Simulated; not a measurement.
## SiC (Moissanite 3C): convergence and level of theory in optics

Settings are changed, step by step, from a base run on SiC (Moissanite 3C).

Calculated with an electronic-structure code; DFT, PBE, plane-wave PAW, default files, scalar-relativistic, independent-particle optical response without local fields.

Experimental background.

“Infrared properties of SiC particles” (1999, arxiv:astro-ph/9903031) quotes from earlier work for SiC, 3C (beta, cubic zinc blende) (literature average; scatter up to 0.2): ε∞ (high-frequency dielectric constant) 6.49 [average of published experimental values; polytype label garbled in the row, 3C inferred …].

### Step 1. Starting point

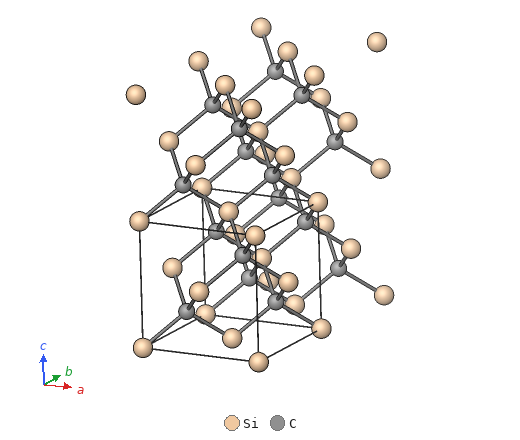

Start, viewed slightly off an axis; silicon light orange, carbon grey. 1×2×2 cells are drawn. This picture shows the conventional cell, with its axes. Bonds to atoms that aren't drawn are left out. Some periodic images of atoms are drawn too.

### Step 2. Spectrum

The spectrum is a sum over vertical transitions between filled and empty bands at the fixed density, so many empty bands are needed.

Contents of input.yaml:

```yaml
crystal:
  lattice:
    - [0.0, 2.179, 2.179]
    - [2.179, 0.0, 2.179]
    - [2.179, 2.179, 0.0]
  atoms:
    - { symbol: Si, position: [0.0, 0.0, 0.0] }
    - { symbol: C, position: [0.75, 0.75, 0.75] }
kpoints:
  mp_grid: { grid: [9, 9, 9] }
scf:
  occupations: { method: fixed }
hamiltonian:
  xc: pbe
  pseudopotentials: { kind: paw }
output:
  optics:
    e_range: [0, 20]
    de: 0.05
    sigma: 0.1
    nscf_kmesh: { grid: [12, 12, 12] }
    bands: { spectra_wanted_up_to: 20 }
```

On the command line:

```
dft run input.yaml --threads 4 --pin off --max-ram 8192MiB --backend cpu --events-out ev --progress --plain --runs-dir out
```

Numbers of over 12 decimals in the logs are rounded to 6 here.

Output:

```text
[...]
Crystal: 2 atoms, lattice volume = 20.692 Å³
Basis set: ecut = 420 eV, 411 PW (Γ)
Bands: 8, of which v1, the nominal top of the filled ones, is band 4 counted from 1 (3 counted from 0)
[...]
Space group: F-43m (ITA 216), of the structure as read, at distance tolerance 2.7e-5 Å
k-points: 35 of 729 (time reversal used)
[...]
preconditioner: auto → none  [insulator: Δε(μ)=1.481 eV  Ē_g=14.040 eV  n_scr=0 (ndim 8)  ℏωp=23.1 eV  f_vac=0.000  ε∞_Penn≈3.7]
[...]
SCF 1 converged in 7 iterations: F = -887.156686 eV  dr2 = 2.96e-13
[...]
SCF converged after 7 iterations
Free energy (F): -887.156686 eV
[...]
Fermi energy:    9.479876 eV
[...]
(head of the table of spectra)
# eps_inf(xx yy zz) = 7.194730 7.194730 7.194730
# eps_inf_bands = all
# eps_inf_summed_bands(xx yy zz) = 7.169348 7.169348 7.169348
# eps_inf_completed(xx yy zz) = 7.194730 7.194730 7.194730
# k_sum = mesh_cells
# eps2_relative_error = 0.0009
# eps_inf_relative_error = 0.0037
# f_sum_n_eff(xx yy zz) = 6.793544 6.793544 6.793544 of n_electrons = 8.000000
# f_sum_n_eff_momentum_only(xx yy zz) = 7.917988 7.917988 7.917988
# n_bands = 16
# n_bands_set_by = photon_energy
# valid_up_to_ev = 28.586815
# evaluated_top_ev = 49.500000
# all_electron_strengths = true
# band_completion = completed
# lanczos_steps = 7
# wanted_up_to_ev = 20.000000
# change_inside_cells = 0.0007 (estimated)
```

The job ended after 2.9 s (4 threads of Arm Neoverse V2, shared host; peak memory 0.46 GiB).

Read-outs, printed or worked out from the files:

| Property | Result |
| --- | --- |
| electronic dielectric constant ε∞, mean over x, y and z (by symmetry where fewer were run) | 7.195 |
| absorption onset, first axis (α over 10⁴ cm⁻¹, or the direct gap if that lies higher) | 4.545 eV |
| main peak of Im epsilon, first axis | 6.871 eV |
| least direct gap on the mesh | 4.545 eV |
| bands summed | 16 |
| spectra valid up to | 28.59 eV |
| program's estimate of the k-sum error in Im epsilon | 0.09 % |
| electrons in the f-sum | 6.794 |

The Im ε, any direction has structure finer than the step of the table below, so its rows give means over 1 eV, whole bins alone (the curve runs from 0 to 20 eV). Peaks (eV: height): 6.8: 27.4, 8.2: 16.9.

Im ε, any direction against photon energy; means over each step:

```tsv
photon energy (eV)	Im ε, any direction
3	0
4	0.00902
5	3.15
6	10.9
7	20.0
8	12.5
9	10.3
10	5.93
11	3.59
12	2.66
13	1.91
14	1.43
15	1.17
16	0.793
17	0.532
18	0.441
19	0.335
```

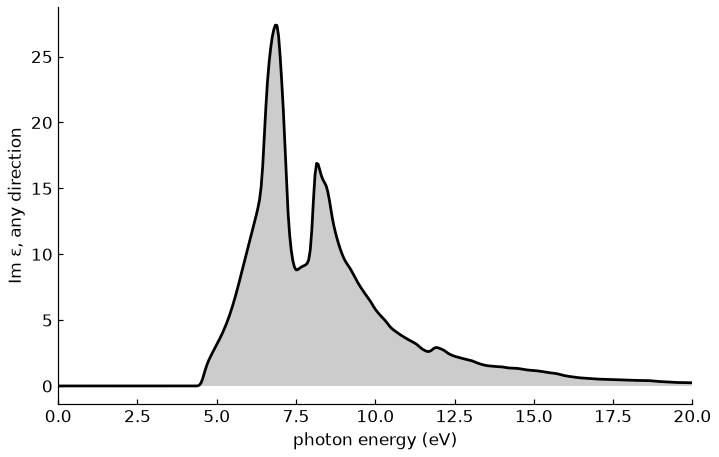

Im ε, any direction against photon energy.

### Step 3. Static response with local fields, r2SCAN

Perturbation theory gives the static response with local fields and the functional's kernel, and it needs no empty bands.

This step: DFT, r2SCAN, plane-wave PAW, default files, scalar-relativistic, static field response by perturbation theory with local fields.

input.yaml, the sections that differ from step 2:

```yaml
hamiltonian:
  xc: r2scan
  pseudopotentials: { kind: paw }
dielectric: {}
# crystal, kpoints, scf: as in step 2
# output: removed
```

Output:

```text
[...]
Crystal: 2 atoms, lattice volume = 20.692 Å³
Basis set: ecut = 500 eV, 531 PW (Γ), exchange–correlation on 96×96×96 points (64 copies of the dense FFT grid, shifted against one another)
Bands: 8, of which v1, the nominal top of the filled ones, is band 4 counted from 1 (3 counted from 0)
[...]
k-points: 125 of 729 (irreducible under 4 space group operations, time reversal used)
[...]
SCF 1 converged in 8 iterations: F = -891.333666 eV  dr2 = 7.72e-11
[...]
DFPT response loops at Γ: preconditioner auto → none (the input reference at scf.mixing.eps_inf says where Resta's filter doesn't serve); β = 0.50; Broyden in place of MSR1
[...]
Bands: 5, of which v1, the nominal top of the filled ones, is band 4 counted from 1 (3 counted from 0)
k-points: 110 of 1000 (irreducible under 6 space group operations, time reversal used)
[...]
SCF 1 converged in 2 iterations: F = -891.332750 eV  dr2 = 6.43e-8
[...]
SCF converged after 8 iterations
Free energy (F): -891.333666 eV
[...]
Fermi energy:    9.361512 eV
[...]
ε∞ (high-frequency dielectric tensor):
[...]
solved inside a basis spanned on kpoints, on 10×10×10 k-points, its susceptibility summed on 14×14×14: ε∞ is read to err by 1.7e-2, Z* by 8.7e-3 e (field_mesh: kpoints solves on kpoints); Z* is corrected for what the basis lacks
```

The job ended after 10 s (4 threads; peak memory 0.54 GiB; 37 s of CPU time).

Read-outs, printed or worked out from the files:

```
electronic dielectric constant ε∞, mean over x, y and z (by symmetry where fewer were run) : 6.524
```

ε∞ with local fields:

```
6.52 0.00 0.00
0.00 6.52 0.00
0.00 0.00 6.52
```

Diagonal elements. Born, by row:

```tsv
atom	Z*xx (e)	Z*yy (e)	Z*zz (e)
Si1	2.719	2.719	2.719
C2	-2.719	-2.719	-2.719
```

The ε∞ with local fields is isotropic, 6.52.

### Step 4. Norm-conserving files

Norm-conserving potentials need a higher cutoff and treat the core region otherwise than PAW, so they check the potentials.

This step: DFT, PBE, plane waves, norm-conserving files, scalar-relativistic, independent-particle optical response without local fields.

input.yaml, the sections that differ from step 3:

```yaml
hamiltonian:
  xc: pbe
  pseudopotentials: { kind: nc }
output:
  optics:
    e_range: [0, 20]
    de: 0.05
    sigma: 0.1
    nscf_kmesh: { grid: [12, 12, 12] }
    bands: { spectra_wanted_up_to: 20 }
# crystal, kpoints, scf: as in step 3
# dielectric: removed
```

Output:

```text
[...]
Crystal: 2 atoms, lattice volume = 20.692 Å³
Basis set: ecut = 1115.666836 eV, 1807 PW (Γ)
Bands: 8, of which v1, the nominal top of the filled ones, is band 4 counted from 1 (3 counted from 0)
[...]
k-points: 35 of 729 (time reversal used)
[...]
SCF 1 converged in 7 iterations: F = -279.556278 eV  dr2 = 3.08e-9
[...]
SCF converged after 7 iterations
Free energy (F): -279.556278 eV
[...]
Fermi energy:    9.500728 eV
[...]
(head of the table of spectra)
# eps_inf(xx yy zz) = 7.190423 7.190423 7.190423
# eps_inf_bands = all
# eps_inf_summed_bands(xx yy zz) = 7.167541 7.167541 7.167541
# eps_inf_completed(xx yy zz) = 7.190423 7.190423 7.190423
# k_sum = mesh_cells
# eps2_relative_error = 0.0010
# eps_inf_relative_error = 0.0037
# f_sum_n_eff(xx yy zz) = 6.746164 6.746164 6.746164 of n_electrons = 8.000000
# f_sum_n_eff_momentum_only(xx yy zz) = 7.803769 7.803769 7.803769
# n_bands = 16
# n_bands_set_by = photon_energy
# valid_up_to_ev = 28.593088
# evaluated_top_ev = 49.550000
# band_completion = completed
# lanczos_steps = 12
# wanted_up_to_ev = 20.000000
# change_inside_cells = 0.0007 (estimated)
```

It took 4.5 s on 4 threads; peak memory 0.48 GiB; 17 s of CPU time.

Numbers from this step:

| Item | Value |
| --- | --- |
| electronic dielectric constant ε∞, mean over x, y and z (by symmetry where fewer were run) | 7.190 |
| absorption onset, first axis (α over 10⁴ cm⁻¹, or the direct gap if that lies higher) | 4.542 eV |
| main peak of Im epsilon, first axis | 6.862 eV |
| least direct gap on the mesh | 4.542 eV |
| program's estimate of the k-sum error in Im epsilon | 0.1 % |
| electrons in the f-sum | 6.746 |

The Im ε has structure finer than the step of the table below, so its rows give means over 1 eV, whole bins alone (the curve runs from 0 to 20 eV). Peaks (eV: height): base run 6.8: 27.4, 8.2: 16.9; norm-conserving files 6.8: 27.4, 8.2: 16.9.

The runs together. Im ε against photon energy; means over each step:

```tsv
photon energy (eV)	base run	norm-conserving files
3	0	0
4	0.00902	0.0100
5	3.15	3.18
6	10.9	11.0
7	20.0	19.9
8	12.5	12.5
9	10.3	10.2
10	5.93	5.89
11	3.59	3.55
12	2.66	2.64
13	1.91	1.90
14	1.43	1.42
15	1.17	1.16
16	0.793	0.789
17	0.532	0.530
18	0.441	0.441
19	0.335	0.335
```

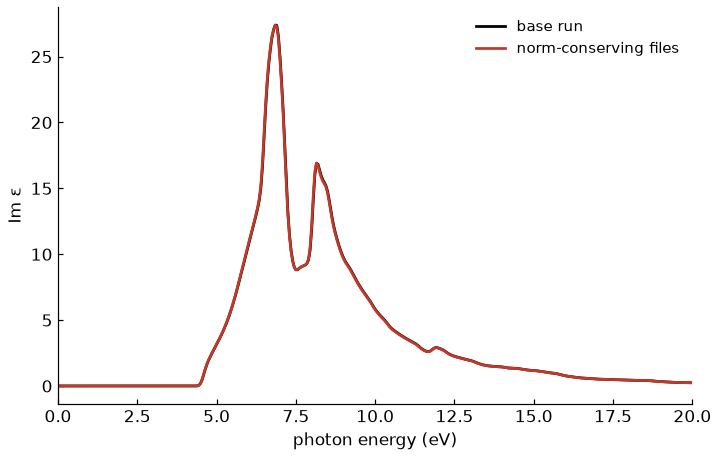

Im ε against photon energy.

ε∞ stays at 7.19, the least direct gap hardly moves (4.545 to 4.542 eV), the onset hardly moves (4.545 to 4.542 eV) and the main peak hardly moves (6.871 to 6.862 eV), at 1.6 times the base run's time.

### Step 5. Summary of results

```yaml
electronic_dielectric_constant_eps_infinity_mean_over_x_y_and_z_by_symmetry_where_fewer_were_run_independent_particles: 7.19
absorption_onset_first_axis_alpha_over_1e4_cm_minus1_or_the_direct_gap_if_that_lies_higher: 4.55 eV
main_peak_of_im_epsilon_first_axis: 6.87 eV
electronic_dielectric_constant_eps_infinity_mean_over_x_y_and_z_by_symmetry_where_fewer_were_run_static_response_with_local_fields_r2scan: 6.52
```

**Reading.** ε∞ changes by under 1 % in “norm-conserving files”. Lines 0.1 eV wide carry a tail of absorption under the direct gap, past the threshold already at 4.48 eV. In the base spectrum excitons and phonon-assisted transitions are missing, and so are local fields; PBE gaps are as a rule too small, which pulls the onset down and ε∞ up. In the base run ε includes the program's bounded estimate of what the bands above those summed add.

Calculation against experiment:

| quantity | measured | PBE, no local fields | r2SCAN, local fields |
| --- | --- | --- | --- |
| ε∞ (mean of the tensor) | 6.49 | 7.19 (+10.9 %) | 6.52 (+0.5 %) |

Measured values from arxiv:astro-ph/9903031 (1999).

**Verdict.** The ε∞ is off by +10.9 % at PBE, no local fields: fair agreement. Of the levels listed, nearest comes r2SCAN, local fields (+0.5 %). The grades are ours: good and fair within 7 and 18 % for the ε∞. No cell relaxation is part of this session.

[Logs are printed without paths, hosts, clocks, repeated set-up lines and the standing remarks that a program may print on its own settings, such as how far it seeks lower states.]

[Hosts, paths, dates, database ids (printed as entryN), source tags and the programs' standing remarks are cut or masked in the printed files.]
